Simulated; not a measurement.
# BI3 (P6_3/m) as a reference phase

A reference phase for chemical potentials: BI3 (P6_3/m).

Method: plane-wave PAW DFT, r2SCAN; relaxation of a reference phase for chemical potentials; PAW set soft_1.

## 1. Set-up

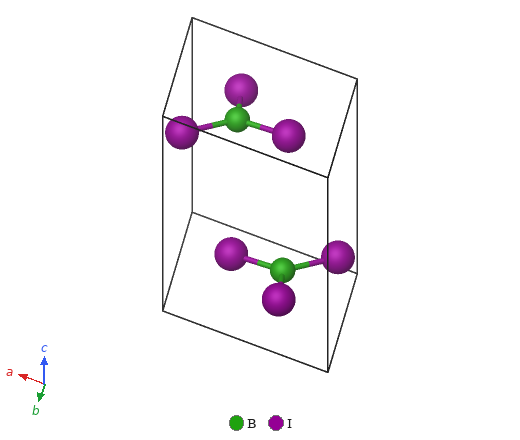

The starting structure, seen from a free direction (boron green, iodine purple).

## 2. Reference phase

Lattice and positions are set free, within the symmetry that the program keeps.

r2scan/input.yaml reads:

```yaml
crystal:
  lattice:
    - [7.2184559, 0.0, 0.0]
    - [-3.609228, 6.2513662, 0.0]
    - [0.0, 0.0, 7.6077595]
  atoms:
    - { symbol: B, position: [0.33333333, 0.66666667, 0.25] }
    - { symbol: B, position: [0.66666667, 0.33333333, 0.75] }
    - { symbol: I, position: [0.05303029, 0.3605288, 0.25] }
    - { symbol: I, position: [0.69250149, 0.05303029, 0.75] }
    - { symbol: I, position: [0.3605288, 0.30749851, 0.75] }
    - { symbol: I, position: [0.6394712, 0.69250149, 0.25] }
    - { symbol: I, position: [0.30749851, 0.94696971, 0.25] }
    - { symbol: I, position: [0.94696971, 0.6394712, 0.75] }
basis:
  ecutwfc: 500
  xc_grid: 2
hamiltonian:
  xc: r2scan
  pseudopotentials: { kind: paw, paw: { folder: soft_1 } }
kpoints:
  mp_grid: { grid: [5, 5, 4] }
scf:
  occupations: { method: fermi_dirac, width: 0.01 }
  max_iter: 150
output:
  forces: true
  stress: true
relax:
  f_tol: 0.01
  max_steps: 60
  cell: {}
checkpoint:
  write: "../r2scan.run"
  compress: false
  write_wavefunctions: false
  write_every: 100000
```

On the command line:

```sh
> dft run input.yaml --threads 4 --pin off --max-ram 6594MiB --backend cpu --events-out ev --progress --plain --runs-dir out
```

Numbers of over 12 decimals in the logs are rounded to 6 here.

The log of the run:

```text
[... repeated set-up lines and file paths are left out, and long positions are rounded to six places ...]
Engine: dft, aarch64-unknown-linux-gnu
Pseudopotentials: kind: paw
Pseudopotential: B, paw, valence charge 3, recommended cutoff 500 eV (meta_gga), soft_1/B.paw
Pseudopotential: I, paw, valence charge 17, recommended cutoff 500 eV (meta_gga), soft_1/I.paw
Functional definition: r2SCAN
  parameter k0 = 0.174
  parameter k1 = 0.065
  parameter a1 = 4.9479
  exchange = r2scan_x(k0 = k0, k1 = k1, a1 = a1)
  correlation = r2scan_c
Crystal: 8 atoms, lattice volume = 343.302 Å³
Basis set: ecut = 500 eV, 8697 PW (Γ), exchange–correlation on 108×108×120 points (8 copies of the dense FFT grid, shifted against one another)
Bands: 65, of which v1, the nominal top of the filled ones, is band 54 counted from 1 (53 counted from 0)
Symmetry: 12 space group operations
Space group: P63/m (ITA 176), of the structure as read, at distance tolerance 7.0e-5 Å
k-points: 15 of 100
Non-local potential: B, projectors of the file, l = 0: 2, l = 1: 2, l = 2: 1
Non-local potential: I, projectors of the file, l = 0: 2, l = 1: 2, l = 2: 2, l = 3: 1
PAW form: soft (Blöchl's): semilocal exchange-correlation on the pseudo side does not see the compensation charge
PAW frozen core: B, regenerated for the run's functional (the file was generated under x = pbe(κ = 0.804, μ = 0.219515), c = pbe(β = 0.066725))
PAW frozen core: I, regenerated for the run's functional (the file was generated under x = pbe(κ = 0.804, μ = 0.219515), c = pbe(β = 0.066725))
PAW one-centre angular grid: B, 302 points (default); XC on 223 of its mesh's 2233 points in the sphere
PAW one-centre angular grid: I, 590 points (default); XC on 160 Gauss nodes
Initial density: superposition of atomic densities (chi_scale 0.1, normalization cell, long waves kept (reshape's long-wave potential 0.03 eV rms))
Initial wavefunctions: pseudopotential atomic-orbital guess
Functional: x = r2scan, c = r2scan; τ floored in thin density (d = 2e-4 eV/Å³)
SCF iter   1: F=—  HF=-45483.199120 eV  |F-HF|=—  |Δ(HF+E_count)|=         —  Δρ=2.52e-2  dr2=3.83e0  dr2_τ=2.63e-1  ethr=3.10e-3  ⟨swp⟩=8.1  Hψ=4163  notcnv=0  defer=1
preconditioner: auto → Resta (q_TF=auto, 2.250 Å⁻¹)  ε∞=2.8  [insulator: Δε(μ)=2.422 eV  Ē_g=10.260 eV  σ=0.010 eV  W_gap=1.00  n_scr=70 (ndim 8)  ℏωp=13.9 eV  f_vac=0.155  D(μ)=0.00/eV (n_scr^D=0)  ε∞_Penn≈2.8]
SCF iter   2: F=—  HF=-45482.615968 eV  |F-HF|=—  |Δ(HF+E_count)|=   5.83e-1  Δρ=1.15e-2  dr2=3.10e-1  dr2_τ=1.99e-2  ethr=3.10e-3  ⟨swp⟩=3.5  Hψ=1496  notcnv=0  defer=101
SCF iter   3: F=—  HF=-45482.614889 eV  |F-HF|=—  |Δ(HF+E_count)|=   1.08e-3  Δρ=5.78e-3  dr2=8.26e-2  dr2_τ=1.22e-3  ethr=2.87e-4  ⟨swp⟩=2.0  Hψ=1024  notcnv=0  defer=56
automatic band count: iteration 3 solves 62 bands in place of 65: the levels show a gap, and the empty bands left out lie too high to hold charge; the band table lists the bands solved (type scf.n_extra_bands for more)
SCF iter   4: F=—  HF=-45482.631978 eV  |F-HF|=—  |Δ(HF+E_count)|=   1.71e-2  Δρ=5.65e-4  dr2=9.52e-4  dr2_τ=2.57e-5  ethr=7.64e-5  ⟨swp⟩=3.0  Hψ=1360  notcnv=0  defer=56
SCF iter   5: F=—  HF=-45482.633404 eV  |F-HF|=—  |Δ(HF+E_count)|=   1.43e-3  Δρ=1.61e-4  dr2=9.95e-5  dr2_τ=5.02e-6  ethr=8.81e-7  ⟨swp⟩=2.3  Hψ=1498  notcnv=0  defer=56
SCF iter   6: F=—  HF=-45482.633505 eV  |F-HF|=—  |Δ(HF+E_count)|=   1.01e-4  Δρ=4.11e-5  dr2=4.85e-6  dr2_τ=9.99e-8  ethr=9.22e-8  ⟨swp⟩=2.3  Hψ=1734  notcnv=0  defer=56
SCF iter   7: F=—  HF=-45482.633513 eV  |F-HF|=—  |Δ(HF+E_count)|=   8.71e-6  Δρ=9.26e-6  dr2=3.10e-7  dr2_τ=6.59e-9  ethr=4.49e-9  ⟨swp⟩=3.0  Hψ=1794  notcnv=0  defer=56
SCF iter   8: F=-45482.633514 eV  HF=-45482.633514 eV  |F-HF|=1.04e-8  |Δ(HF+E_count)|=   3.82e-7  Δρ=2.12e-6  dr2=1.77e-8  dr2_τ=2.34e-10  ethr=9.26e-11  ⟨swp⟩=5.3  Hψ=3698  notcnv=0
SCF 1 converged in 8 iterations: F = -45482.633514 eV  dr2 = 1.77e-8
  greatest PAW one-centre occupation: 0.999 electrons in one spin orbital (limit 2), on the I atom at site 7 (counted from 0), in its partial waves of l = 2
relax step   1: F+E_penalty+E_count = -45482.63351365 eV  Δ(F+E_penalty+E_count) = +0.000e0 eV  max|allowed force component| = 1.113e-2 eV/Å  Δτ_max = 0.0000 Å  P = -0.043 GPa  Ω = 343.302 Å³  (8 SCF iters, dr2 threshold 1.00e-7 eV, accepted)
[... the SCF cycles and remarks between the steps are left out from here to the last step ...]
relax step   2: F+E_penalty+E_count = -45482.63408462 eV  Δ(F+E_penalty+E_count) = -5.710e-4 eV  max|allowed force component| = 5.219e-3 eV/Å  Δτ_max = 0.0070 Å  P = -0.013 GPa  Ω = 342.163 Å³  energy of the carried Pulay correction = +8.592e-5 eV  (6 SCF iters, dr2 threshold 7.75e-9 eV, accepted)
relax step   3: F+E_penalty+E_count = -45482.63460744 eV  Δ(F+E_penalty+E_count) = -5.228e-4 eV  max|allowed force component| = 1.740e-3 eV/Å  Δτ_max = 0.0139 Å  P = -0.003 GPa  Ω = 339.854 Å³  energy of the carried Pulay correction = +2.610e-4 eV  (9 SCF iters, accepted)
Initial wavefunctions: pseudopotential atomic-orbital guess (no wavefunctions were taken with the density)
iter 1 solved again at ethr=2.46e-6 eV; its pass at ethr=3.10e-3 eV (dr2=2.66e-3 eV) is discarded
SCF iter   1: F=—  HF=-45482.634281 eV  |F-HF|=—  |Δ(HF+E_count)|=         —  Δρ=8.98e-6  dr2=1.28e-7  dr2_τ=7.21e-8  ethr=2.46e-6  ⟨swp⟩=5.1  Hψ=6814  notcnv=0
eigensolver tolerance schedule: the retry pair's looser diagonalisation over-reported the residual by 20781.58 of it (diagonalisation noise at an unbounded share of the residual, at the tolerance the schedule requests for it); [...]
SCF iter   2: F=—  HF=-45482.634351 eV  |F-HF|=—  |Δ(HF+E_count)|=   6.97e-5  Δρ=4.98e-6  dr2=6.44e-8  dr2_τ=9.54e-9  ethr=1.19e-10  ⟨swp⟩=4.0  Hψ=2786  notcnv=0
SCF iter   3: F=—  HF=-45482.634351 eV  |F-HF|=—  |Δ(HF+E_count)|=   7.48e-9  Δρ=3.45e-6  dr2=1.66e-8  dr2_τ=2.42e-9  ethr=5.96e-11  ⟨swp⟩=1.7  Hψ=1200  notcnv=0
SCF iter   4: F=—  HF=-45482.634351 eV  |F-HF|=—  |Δ(HF+E_count)|=   3.10e-8  Δρ=7.43e-7  dr2=9.84e-10  dr2_τ=1.23e-10  ethr=1.54e-11  ⟨swp⟩=2.0  Hψ=1785  notcnv=0
SCF iter   5: F=—  HF=-45482.634351 eV  |F-HF|=—  |Δ(HF+E_count)|=  8.88e-10  Δρ=3.76e-7  dr2=6.29e-10  dr2_τ=2.16e-11  ethr=1.00e-12  ⟨swp⟩=2.0  Hψ=1335  notcnv=0
SCF iter   6: F=—  HF=-45482.634351 eV  |F-HF|=—  |Δ(HF+E_count)|=  1.24e-10  Δρ=1.78e-7  dr2=1.16e-10  dr2_τ=4.18e-12  ethr=1.00e-12  ⟨swp⟩=1.0  Hψ=975  notcnv=0
SCF iter   7: F=-45482.634351 eV  HF=-45482.634351 eV  |F-HF|=2.18e-11  |Δ(HF+E_count)|=  3.64e-11  Δρ=7.99e-8  dr2=2.11e-11  dr2_τ=9.30e-13  ethr=1.00e-12  ⟨swp⟩=5.0  Hψ=3167  notcnv=0
SCF 4 converged in 7 iterations: F = -45482.634351 eV  dr2 = 2.11e-11
relax step   4: F+E_penalty+E_count = -45482.63435077 eV  Δ(F+E_penalty+E_count) = +2.567e-4 eV  max|allowed force component| = 1.732e-3 eV/Å  Δτ_max = 0.0000 Å  P = -0.004 GPa  Ω = 339.854 Å³  stress off target by 7.24e-3 GPa  SCF on the basis re-selected at this cell (its energy is not comparable with the rows above)  (7 SCF iters)
basis re-selected at this cell: Δ(F+E_penalty+E_count) = +2.567e-4 eV, ΔP = -0.000 GPa vs the last step (what re-selecting the basis moved, of the pressure what is left beyond the Pulay correction that the steps carried, after the strain that the cell walked [...]
SCF converged after 7 iterations
Free energy (F): -45482.634351 eV
Harris-Foulkes:  -45482.634351 eV  (|F-HF|=2.18e-11)
Internal energy: -45482.634351 eV  (E = F + TS)
E sigma→0 (E₀):  -45482.634351 eV
Fermi energy:    3.746470 eV
--- Per-component energies (eV) ---
  E_band       = -2671.570328
  E_kinetic    = 1037.565352
  E_local      = -14859.684911  (includes V_loc(G=0)·N_el)
  E_nonlocal   = 707.841991
  E_hartree    = 6617.580865
  E_xc         = -664.885535
  E_vxc        = -788.559783  (∫ρ·V_xc dr)
  E_paw        = -28990.694617  (= ΣΔE_a)
  E_vpaw       = -2049.592920  (= ΣTr[D̂ρ^β])
  E_aug_tail   = -0.004062  (compensation charges beyond the density's cutoff)
  E_vtau       = 45.702149  (kinetic-family band-sum trace: ∫τ·v_τ [+ j·A + Jᵃ·Aᵃ] dr)
  E_ewald      = -9330.755092
  E_core_change = 0.401658  (= ΣΔE_core)
  E_smearing   = -0.000000  (= −TS)
  E_closure    = -0.000000  (closes the sum)
  Σ components = -45482.634351   (vs F -45482.634351, Δ=0.00e0)
--- Forces (eV/Å), atoms counted from 1 ---
  atom   1  B     -0.00000000    -0.00000000     0.00000000
  atom   2  B      0.00000000     0.00000000    -0.00000000
  atom   3  I      0.00105785     0.00138943     0.00000000
  atom   4  I     -0.00067436     0.00161084    -0.00000000
  atom   5  I      0.00173220    -0.00022141     0.00000000
  atom   6  I     -0.00173220     0.00022141    -0.00000000
  atom   7  I      0.00067436    -0.00161084     0.00000000
  atom   8  I     -0.00105785    -0.00138943    -0.00000000
  max |Σ_I F_I| component: 8.46e-18 eV/Å
--- Stress (GPa, compression-positive) ---
       -0.007236       0.000000      -0.000000
       -0.000000      -0.007236       0.000000
       -0.000000       0.000000       0.003723
  P = ⅓ Tr σ = -0.0036 GPa (-0.036 kbar)
--- Relaxed structure (3 steps of the walk, 3 accepted, 1 SCFs on fresh bases) ---
  F+E_penalty+E_count = -45482.63435077 eV   max|allowed force component| = 1.732e-3 eV/Å   (the final SCF, on the basis selected at the relaxed cell)
  cell:  # Å, volume = 339.8543 Å³
    - [7.205871, 2.8817183202980727e-8, -2.2238161555075755e-18]
    - [-3.602935, 6.240467, 1.1119080854556307e-18]
    - [-2.3437503391400068e-18, 0, 7.557692]
  atoms:
    - { symbol: B, position: [0.333333, 0.666667, 0.25] }
    - { symbol: B, position: [0.666667, 0.333333, 0.75] }
    - { symbol: I, position: [0.050763, 0.361514, 0.25] }
    - { symbol: I, position: [0.689249, 0.050763, 0.75] }
    - { symbol: I, position: [0.361514, 0.310751, 0.75] }
    - { symbol: I, position: [0.638486, 0.689249, 0.25] }
    - { symbol: I, position: [0.310751, 0.949237, 0.25] }
    - { symbol: I, position: [0.949237, 0.638486, 0.75] }
```

The job ended after 37 s (4 threads of Arm Neoverse V1, shared host; peak memory 1.2 GiB).

The steps of the relaxation:

```csv
step,energy less that of the first step (eV),largest force component (eV/Å),pressure (GPa),volume (Å³)
1,0.0000,0.0111,-0.04,343.30
2,-0.0006,0.0052,-0.01,342.16
3,-0.0011,0.0017,0.00,339.85
4*,-0.0008,0.0017,0.00,339.85
```

Relaxation steps marked * repeat the geometry before them on a plane-wave basis chosen anew for their cell, so energy and pressure can jump there.

Forces are held to the 12 operations that the run works with; a distortion that breaks them can't arise in this run.

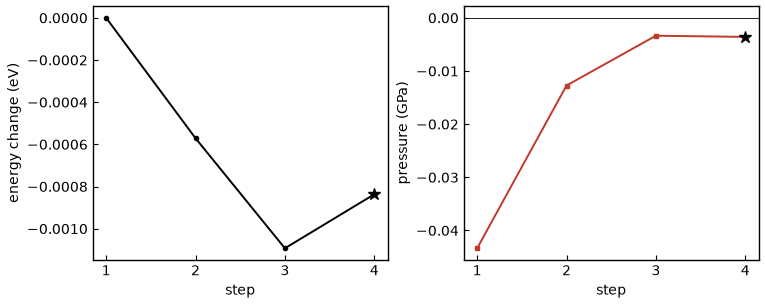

Energy and pressure along the relaxation. Stars mark steps on a basis chosen anew.

```csv
"conventional cell, symmetrised",before,after,change
a (Å),7.218,7.206,-0.2 %
b (Å),7.218,7.206,-0.2 %
c (Å),7.608,7.558,-0.7 %
volume (Å³/atom),42.91,42.48,-1.0 %
```

The atoms that moved most (Å, as changes of fractional coordinates times the final cell):

```csv
atom,dx,dy,dz,length
I4,-0.015,-0.014,0.000,0.021
I8,0.020,-0.006,0.000,0.021
I3,-0.020,0.006,0.000,0.021
I5,-0.005,0.020,0.000,0.021
I7,0.015,0.014,0.000,0.021
I6,0.005,-0.020,0.000,0.021
```

The relaxed structure:

```xyz
8
Lattice="7.2059 0.0000 0.0000 -3.6029 6.2405 0.0000 0.0000 0.0000 7.5577" Properties=species:S:1:pos:R:3 pbc="T T T"
B     0.0000    4.1603    1.8894
B     3.6029    2.0802    5.6683
I    -0.9367    2.2560    1.8894
I     4.7837    0.3168    5.6683
I     1.4854    1.9392    5.6683
I     2.1175    4.3012    1.8894
I    -1.1808    5.9237    1.8894
I     4.5397    3.9845    5.6683
```

Numbers from this step:

| Property | Result |
| --- | --- |
| energy per atom on the program's zero | -5685.3293 eV |

## 3. What came out

```json
{
 "formation energy from B (alpha-rhombohedral (B12)) and I (solid I2 (Cmce))": "-0.104 eV/atom",
 "volume per atom, start and end": "42.91 and 42.48 Å³",
 "cell vectors at the end, lengths": "7.206, 7.206, 7.558 Å"
}
```

What this shows: The cell shrank by 1.0 % in volume. First to last step the energy falls by 0.001 eV, across changes of basis; the largest move, 0.021 Å, is that of I4 and 5 other atoms alike. The energy per atom is on the program's own zero and has a meaning only in differences between runs alike.

[Logs are printed without paths, hosts, clocks, repeated set-up lines and the standing remarks that a program may print on its own settings, such as how far it seeks lower states.]

[Elemental Th, Pa, Ac and Ra were run at their measured lattice, without relaxation.]

[Hosts, paths, dates, database ids (printed as entryN), source tags and the programs' standing remarks are cut or masked in the printed files.]
